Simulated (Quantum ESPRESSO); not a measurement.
Band-structure run of Ta (part 1 of 2)

System: Ta (Fm-3m, 1 atom in the cell).
Method: Kohn-Sham DFT of a periodic cell, PBEsol, spin-orbit coupling, PseudoDojo 0.4 FR PBE standard, no spin polarisation (Quantum ESPRESSO 7.5).

The structure derives from an entry of the Crystallography Open Database.

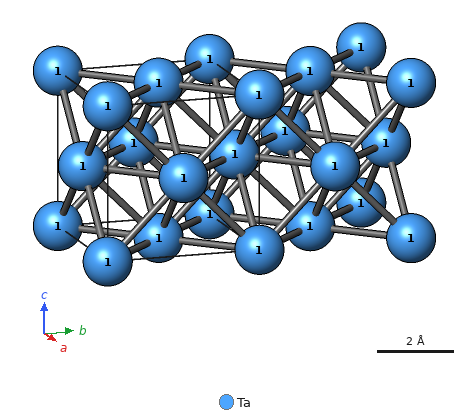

Fig. 1: The structure (ball-and-stick view of the cell 4 times as large as that of the calculation, set on its symmetry axes, repeated 1 × 2 × 1, seen slightly off an axis; atoms are numbered from 1 in the order of the input). An atom can appear more than once, as a periodic image. Near neighbours in the periodic cell (some may lie outside the picture): Ta has 12 Ta at 2.98 Å.

**The input**
```
&CONTROL
  calculation = 'scf'
  prefix = 'pwscf'
  outdir = './tmp'
  pseudo_dir = './pseudo'
  tprnfor = .true.
  tstress = .true.
  disk_io = 'low'
/
&SYSTEM
  ibrav = 0
  nat = 1
  ntyp = 1
  ecutwfc = 58
  nbnd = 24
  input_dft = 'pbesol'
  occupations = 'smearing'
  smearing = 'fd'
  degauss = 0.00367493
  noncolin = .true.
  lspinorb = .true.
/
&ELECTRONS
  conv_thr = 2d-10
  electron_maxstep = 120
  mixing_beta = 0.5
/
ATOMIC_SPECIES
Ta   180.9479 Ta.upf
CELL_PARAMETERS angstrom
   0.0000000000    2.1100000000    2.1100000000
   2.1100000000    0.0000000000    2.1100000000
   2.1100000000    2.1100000000    0.0000000000
ATOMIC_POSITIONS crystal
Ta     0.0000000000    0.0000000000    0.0000000000
K_POINTS automatic
11 11 11 0 0 0
```

**File bands.in**
```
&CONTROL
  calculation = 'bands'
  prefix = 'pwscf'
  outdir = './tmp'
  pseudo_dir = './pseudo'
  disk_io = 'low'
  verbosity = 'high'
/
&SYSTEM
  ibrav = 0
  nat = 1
  ntyp = 1
  ecutwfc = 58
  nbnd = 24
  input_dft = 'pbesol'
  occupations = 'smearing'
  smearing = 'fd'
  degauss = 0.00367493
  noncolin = .true.
  lspinorb = .true.
/
&ELECTRONS
  conv_thr = 1d-08
  electron_maxstep = 120
  mixing_beta = 0.5
  diago_full_acc = .true.
  startingwfc = 'random'
/
ATOMIC_SPECIES
Ta   180.9479 Ta.upf
CELL_PARAMETERS angstrom
   0.0000000000    2.1100000000    2.1100000000
   2.1100000000    0.0000000000    2.1100000000
   2.1100000000    2.1100000000    0.0000000000
ATOMIC_POSITIONS crystal
Ta     0.0000000000    0.0000000000    0.0000000000
K_POINTS crystal
60
 0.0000000000  0.0000000000  0.0000000000 1
 0.0625000000  0.0000000000  0.0625000000 1
 0.1250000000  0.0000000000  0.1250000000 1
 0.1875000000  0.0000000000  0.1875000000 1
 0.2500000000  0.0000000000  0.2500000000 1
 0.3125000000  0.0000000000  0.3125000000 1
 0.3750000000  0.0000000000  0.3750000000 1
 0.4375000000  0.0000000000  0.4375000000 1
 0.5000000000  0.0000000000  0.5000000000 1
 0.5000000000  0.0625000000  0.5625000000 1
 0.5000000000  0.1250000000  0.6250000000 1
 0.5000000000  0.1875000000  0.6875000000 1
 0.5000000000  0.2500000000  0.7500000000 1
 0.4375000000  0.3125000000  0.7500000000 1
 0.3750000000  0.3750000000  0.7500000000 1
 0.3375000000  0.3375000000  0.6750000000 1
 0.3000000000  0.3000000000  0.6000000000 1
 0.2625000000  0.2625000000  0.5250000000 1
 0.2250000000  0.2250000000  0.4500000000 1
 0.1875000000  0.1875000000  0.3750000000 1
 0.1500000000  0.1500000000  0.3000000000 1
 0.1125000000  0.1125000000  0.2250000000 1
 0.0750000000  0.0750000000  0.1500000000 1
 0.0375000000  0.0375000000  0.0750000000 1
 0.0000000000  0.0000000000  0.0000000000 1
 0.0625000000  0.0625000000  0.0625000000 1
 0.1250000000  0.1250000000  0.1250000000 1
 0.1875000000  0.1875000000  0.1875000000 1
 0.2500000000  0.2500000000  0.2500000000 1
 0.3125000000  0.3125000000  0.3125000000 1
 0.3750000000  0.3750000000  0.3750000000 1
 0.4375000000  0.4375000000  0.4375000000 1
 0.5000000000  0.5000000000  0.5000000000 1
 0.5250000000  0.4500000000  0.5250000000 1
 0.5500000000  0.4000000000  0.5500000000 1
 0.5750000000  0.3500000000  0.5750000000 1
 0.6000000000  0.3000000000  0.6000000000 1
 0.6250000000  0.2500000000  0.6250000000 1
 0.5833333333  0.2500000000  0.6666666667 1
 0.5416666667  0.2500000000  0.7083333333 1
 0.5000000000  0.2500000000  0.7500000000 1
 0.5000000000  0.2857142857  0.7142857143 1
 0.5000000000  0.3214285714  0.6785714286 1
 0.5000000000  0.3571428571  0.6428571429 1
 0.5000000000  0.3928571429  0.6071428571 1
 0.5000000000  0.4285714286  0.5714285714 1
 0.5000000000  0.4642857143  0.5357142857 1
 0.5000000000  0.5000000000  0.5000000000 1
 0.4821428571  0.4821428571  0.5357142857 1
 0.4642857143  0.4642857143  0.5714285714 1
 0.4464285714  0.4464285714  0.6071428571 1
 0.4285714286  0.4285714286  0.6428571429 1
 0.4107142857  0.4107142857  0.6785714286 1
 0.3928571429  0.3928571429  0.7142857143 1
 0.3750000000  0.3750000000  0.7500000000 1
 0.6250000000  0.2500000000  0.6250000000 1
 0.5937500000  0.1875000000  0.5937500000 1
 0.5625000000  0.1250000000  0.5625000000 1
 0.5312500000  0.0625000000  0.5312500000 1
 0.5000000000  0.0000000000  0.5000000000 1
```

Run on 2 threads of AMD EPYC (Zen 3), 192 GiB of memory available, shared host.

Run as:
```bash
OMP_NUM_THREADS=1 mpirun -n 2 pw.x -nk 2 -in pw.in > pw.out
OMP_NUM_THREADS=1 mpirun -n 2 pw.x -nk 2 -in bands.in > bands.out
```

**What the program printed**
```
This program is part of the open-source Quantum ESPRESSO suite
     for quantum simulation of materials; please cite
         "P. Giannozzi et al., J. Phys.:Condens. Matter 21 395502 (2009);
         "P. Giannozzi et al., J. Phys.:Condens. Matter 29 465901 (2017);
         "P. Giannozzi et al., J. Chem. Phys. 152 154105 (2020);
          URL
     in publications or presentations arising from this work. More details at

     IMPORTANT: XC functional enforced from input :
     Exchange-correlation= PBESOL
                           (   1   4  10   8   0   0   0)
     Any further DFT definition will be discarded
     Please, verify this is what you really want

     Message from routine setup:
     using ibrav=0 with symmetry is DISCOURAGED, use correct ibrav instead

     K-points division:     npool     =       2
     Subspace diagonalization in iterative solution of the eigenvalue problem:
     a serial algorithm will be used

     G-vector sticks info
     --------------------
     sticks:   dense  smooth     PW     G-vecs:    dense   smooth      PW
     Sum         511     511    163                 7631     7631    1411

     Using Slab Decomposition

     bravais-lattice index     =            0
     lattice parameter (alat)  =       5.6389  a.u.
     unit-cell volume          =     126.7868 (a.u.)^3
     number of atoms/cell      =            1
     number of atomic types    =            1
     number of electrons       =        13.00
     number of Kohn-Sham states=           24
     kinetic-energy cutoff     =      58.0000  Ry
     charge density cutoff     =     232.0000  Ry
     scf convergence threshold =      2.0E-10
     mixing beta               =       0.5000
     number of iterations used =            8  plain     mixing
     Exchange-correlation= PBESOL
                           (   1   4  10   8   0   0   0)
     Non magnetic calculation with spin-orbit

     celldm(1)=   5.638925  celldm(2)=   0.000000  celldm(3)=   0.000000
     celldm(4)=   0.000000  celldm(5)=   0.000000  celldm(6)=   0.000000

     crystal axes: (cart. coord. in units of alat)
               a(1) = (   0.000000   0.707107   0.707107 )
               a(2) = (   0.707107   0.000000   0.707107 )
               a(3) = (   0.707107   0.707107   0.000000 )

     reciprocal axes: (cart. coord. in units 2 pi/alat)
               b(1) = ( -0.707107  0.707107  0.707107 )
               b(2) = (  0.707107 -0.707107  0.707107 )
               b(3) = (  0.707107  0.707107 -0.707107 )

     PseudoPot. # 1 for Ta read from file:
     Ta.upf
     Pseudo is Norm-conserving + core correction, Zval = 13.0
     Generated using ONCVPSP code by D. R. Hamann
     Using radial grid of 1484 points, 14 beta functions with:
                l(1) =   0
                l(2) =   0
                l(3) =   1
                l(4) =   1
                l(5) =   1
                l(6) =   1
                l(7) =   2
                l(8) =   2
                l(9) =   2
               l(10) =   2
               l(11) =   3
               l(12) =   3
               l(13) =   3
               l(14) =   3

     atomic species   valence    mass     pseudopotential
     Ta               13.00   180.94790     Ta( 1.00)

     48 Sym. Ops., with inversion, found

   Cartesian axes

     site n.     atom                  positions (alat units)
         1        Ta     tau(   1) = (   0.0000000   0.0000000   0.0000000  )

     number of k points=    56  Fermi-Dirac smearing, width (Ry)=  0.0037
                       cart. coord. in units 2pi/alat
        k(    1) = (   0.0000000   0.0000000   0.0000000), wk =   0.0007513
        k(    2) = (   0.0642824   0.0642824  -0.0642824), wk =   0.0060105
        k(    3) = (   0.1285649   0.1285649  -0.1285649), wk =   0.0060105
        k(    4) = (   0.1928473   0.1928473  -0.1928473), wk =   0.0060105
        k(    5) = (   0.2571297   0.2571297  -0.2571297), wk =   0.0060105
        k(    6) = (   0.3214122   0.3214122  -0.3214122), wk =   0.0060105
        k(    7) = (   0.1285649   0.0000000  -0.0000000), wk =   0.0045079
        k(    8) = (   0.1928473   0.0642824  -0.0642824), wk =   0.0180316
        k(    9) = (   0.2571297   0.1285649  -0.1285649), wk =   0.0180316
        k(   10) = (   0.3214122   0.1928473  -0.1928473), wk =   0.0180316
        k(   11) = (   0.3856946   0.2571297  -0.2571297), wk =   0.0180316
        k(   12) = (  -0.2571297  -0.3856946   0.3856946), wk =   0.0180316
        k(   13) = (  -0.1928473  -0.3214122   0.3214122), wk =   0.0180316
        k(   14) = (  -0.1285649  -0.2571297   0.2571297), wk =   0.0180316
        k(   15) = (  -0.0642824  -0.1928473   0.1928473), wk =   0.0180316
        k(   16) = (  -0.0000000  -0.1285649   0.1285649), wk =   0.0090158
        k(   17) = (   0.2571297   0.0000000  -0.0000000), wk =   0.0045079
        k(   18) = (   0.3214122   0.0642824  -0.0642824), wk =   0.0180316
        k(   19) = (   0.3856946   0.1285649  -0.1285649), wk =   0.0180316
        k(   20) = (   0.4499770   0.1928473  -0.1928473), wk =   0.0180316
        k(   21) = (  -0.1928473  -0.4499770   0.4499770), wk =   0.0180316
        k(   22) = (  -0.1285649  -0.3856946   0.3856946), wk =   0.0180316
        k(   23) = (  -0.0642824  -0.3214122   0.3214122), wk =   0.0180316
        k(   24) = (   0.0000000  -0.2571297   0.2571297), wk =   0.0090158
        k(   25) = (   0.3856946   0.0000000  -0.0000000), wk =   0.0045079
        k(   26) = (   0.4499770   0.0642824  -0.0642824), wk =   0.0180316
        k(   27) = (   0.5142595   0.1285649  -0.1285649), wk =   0.0180316
        k(   28) = (  -0.1285649  -0.5142595   0.5142595), wk =   0.0180316
        k(   29) = (  -0.0642824  -0.4499770   0.4499770), wk =   0.0180316
        k(   30) = (  -0.0000000  -0.3856946   0.3856946), wk =   0.0090158
        k(   31) = (   0.5142595   0.0000000  -0.0000000), wk =   0.0045079
        k(   32) = (   0.5785419   0.0642824  -0.0642824), wk =   0.0180316
        k(   33) = (  -0.0642824  -0.5785419   0.5785419), wk =   0.0180316
        k(   34) = (  -0.0000000  -0.5142595   0.5142595), wk =   0.0090158
        k(   35) = (   0.6428243  -0.0000000   0.0000000), wk =   0.0045079
        k(   36) = (  -0.0000000  -0.6428243   0.6428243), wk =   0.0090158
        k(   37) = (   0.2571297   0.1285649   0.0000000), wk =   0.0180316
        k(   38) = (   0.3214122   0.1928473  -0.0642824), wk =   0.0360631
        k(   39) = (   0.3856946   0.2571297  -0.1285649), wk =   0.0360631
        k(   40) = (  -0.2571297  -0.3856946   0.5142595), wk =   0.0360631
        k(   41) = (   0.3856946   0.1285649  -0.0000000), wk =   0.0180316
        k(   42) = (   0.4499770   0.1928473  -0.0642824), wk =   0.0360631
        k(   43) = (  -0.1928473  -0.4499770   0.5785419), wk =   0.0360631
        k(   44) = (  -0.1285649  -0.3856946   0.5142595), wk =   0.0360631
        k(   45) = (  -0.0642824  -0.3214122   0.4499770), wk =   0.0360631
        k(   46) = (   0.0000000  -0.2571297   0.3856946), wk =   0.0180316
        k(   47) = (   0.5142595   0.1285649   0.0000000), wk =   0.0180316
        k(   48) = (  -0.1285649  -0.5142595   0.6428243), wk =   0.0360631
        k(   49) = (  -0.0642824  -0.4499770   0.5785419), wk =   0.0360631
        k(   50) = (   0.0000000  -0.3856946   0.5142595), wk =   0.0180316
        k(   51) = (  -0.0642824  -0.5785419   0.7071068), wk =   0.0180316
        k(   52) = (  -0.0000000  -0.5142595   0.6428243), wk =   0.0180316
        k(   53) = (  -0.1928473  -0.4499770   0.7071068), wk =   0.0180316
        k(   54) = (  -0.1285649  -0.3856946   0.6428243), wk =   0.0360631
        k(   55) = (  -0.0642824  -0.4499770   0.7071068), wk =   0.0180316
        k(   56) = (   0.0000000  -0.3856946   0.6428243), wk =   0.0180316

     Dense  grid:     7631 G-vectors     FFT dimensions: (  27,  27,  27)

     Initial potential from superposition of free atoms

     starting charge      12.9991, renormalised to      13.0000
     Starting wfcs are   20 randomized atomic wfcs +    4 random wfcs

     Self-consistent Calculation

     iteration #  1     ecut=    58.00 Ry     beta= 0.50
     Davidson diagonalization with overlap
     ethr =  1.00E-02,  avg # of iterations =  4.4

     Threshold (ethr) on eigenvalues was too large:
     Diagonalizing with lowered threshold

     Davidson diagonalization with overlap
     ethr =  2.50E-04,  avg # of iterations =  2.4

     total energy              =    -130.20796690 Ry
     estimated scf accuracy    <       0.03377467 Ry

     iteration #  2     ecut=    58.00 Ry     beta= 0.50
     Davidson diagonalization with overlap
     ethr =  2.60E-04,  avg # of iterations =  1.9

     total energy              =    -130.21056024 Ry
     estimated scf accuracy    <       0.00240387 Ry

     iteration #  3     ecut=    58.00 Ry     beta= 0.50
     Davidson diagonalization with overlap
     ethr =  1.85E-05,  avg # of iterations =  3.2

     total energy              =    -130.21080085 Ry
     estimated scf accuracy    <       0.00014665 Ry

     iteration #  4     ecut=    58.00 Ry     beta= 0.50
     Davidson diagonalization with overlap
     ethr =  1.13E-06,  avg # of iterations =  3.4

     total energy              =    -130.21080792 Ry
     estimated scf accuracy    <       0.00000196 Ry

     iteration #  5     ecut=    58.00 Ry     beta= 0.50
     Davidson diagonalization with overlap
     ethr =  1.50E-08,  avg # of iterations =  2.0

     total energy              =    -130.21080858 Ry
     estimated scf accuracy    <       0.00000023 Ry

     iteration #  6     ecut=    58.00 Ry     beta= 0.50
     Davidson diagonalization with overlap
     ethr =  1.79E-09,  avg # of iterations =  2.0

     total energy              =    -130.21080863 Ry
     estimated scf accuracy    <          1.2E-09 Ry

     iteration #  7     ecut=    58.00 Ry     beta= 0.50
     Davidson diagonalization with overlap
     ethr =  9.55E-12,  avg # of iterations =  2.4

     End of self-consistent calculation

          k = 0.0000 0.0000 0.0000 (   941 PWs)   bands (ev):

   -49.4007 -49.4007 -21.9885 -21.9885 -13.0760 -13.0760 -13.0760 -13.0760
     9.7121   9.7121  18.1176  18.1176  18.1176  18.1176  18.5246  18.5246
    21.3222  21.3222  21.3222  21.3222  29.9587  29.9587  34.4289  34.4292

          k = 0.0643 0.0643-0.0643 (   944 PWs)   bands (ev):

   -49.3936 -49.3936 -22.0103 -22.0103 -13.1536 -13.1536 -13.0894 -13.0894
    10.0406  10.0406  17.9273  17.9273  18.2450  18.2450  18.6127  18.6127
    21.1453  21.1453  21.2094  21.2094  30.6258  30.6258  33.3740  33.3740

          k = 0.1286 0.1286-0.1286 (   932 PWs)   bands (ev):

   -49.3744 -49.3744 -22.0691 -22.0691 -13.3553 -13.3553 -13.1252 -13.1252
    10.9338  10.9338  17.3997  17.3997  18.4468  18.4468  18.9131  18.9131
    20.9245  20.9245  21.1650  21.1650  31.1380  31.1380  32.7550  32.7550

          k = 0.1928 0.1928-0.1928 (   941 PWs)   bands (ev):

   -49.3491 -49.3491 -22.1467 -22.1467 -13.6066 -13.6066 -13.1716 -13.1716
    12.0749  12.0749  17.0814  17.0814  18.3555  18.3555  18.8631  18.8631
    21.3927  21.3927  21.7257  21.7257  29.7464  29.7464  33.7284  33.7284

          k = 0.2571 0.2571-0.2571 (   941 PWs)   bands (ev):

   -49.3258 -49.3258 -22.2188 -22.2188 -13.8258 -13.8258 -13.2137 -13.2137
    12.9045  12.9045  17.4824  17.4824  18.0593  18.0593  18.5205  18.5205
    22.4580  22.4580  22.7822  22.7822  28.6621  28.6621  31.6846  31.6846

          k = 0.3214 0.3214-0.3214 (   942 PWs)   bands (ev):

   -49.3119 -49.3119 -22.2620 -22.2620 -13.9511 -13.9511 -13.2384 -13.2384
    13.1828  13.1828  17.8484  17.8484  18.2821  18.2821  18.3101  18.3101
    23.3450  23.3450  23.6755  23.6755  27.9983  27.9983  29.8201  29.8201

          k = 0.1286 0.0000-0.0000 (   937 PWs)   bands (ev):

   -49.3912 -49.3912 -22.0175 -22.0175 -13.1601 -13.1601 -13.1130 -13.1130
    10.1505  10.1505  17.7659  17.7659  18.3595  18.3595  18.7022  18.7022
    20.7571  20.7571  21.4720  21.4720  30.8677  30.8677  33.8773  33.8773

          k = 0.1928 0.0643-0.0643 (   936 PWs)   bands (ev):

   -49.3760 -49.3760 -22.0636 -22.0636 -13.3133 -13.3133 -13.1481 -13.1481
    10.8611  10.8611  17.2840  17.2840  18.5858  18.5858  19.0191  19.0191
    20.3165  20.3165  21.5861  21.5861  31.9993  31.9993  32.7606  32.7606

          k = 0.2571 0.1286-0.1286 (   946 PWs)   bands (ev):

   -49.3528 -49.3528 -22.1345 -22.1345 -13.5433 -13.5433 -13.1948 -13.1948
    11.9589  11.9589  16.8621  16.8621  18.4211  18.4211  19.0658  19.0658
    20.7213  20.7213  22.0219  22.0219  30.7774  30.7774  33.9953  33.9953

          k = 0.3214 0.1928-0.1928 (   942 PWs)   bands (ev):
```

Cost: the PBEsol band structure with spin-orbit coupling behind this took 36 s (wall time) on 2 MPI ranks of AMD EPYC 7R43 (Zen 3). The machine was shared, so the time is rough.
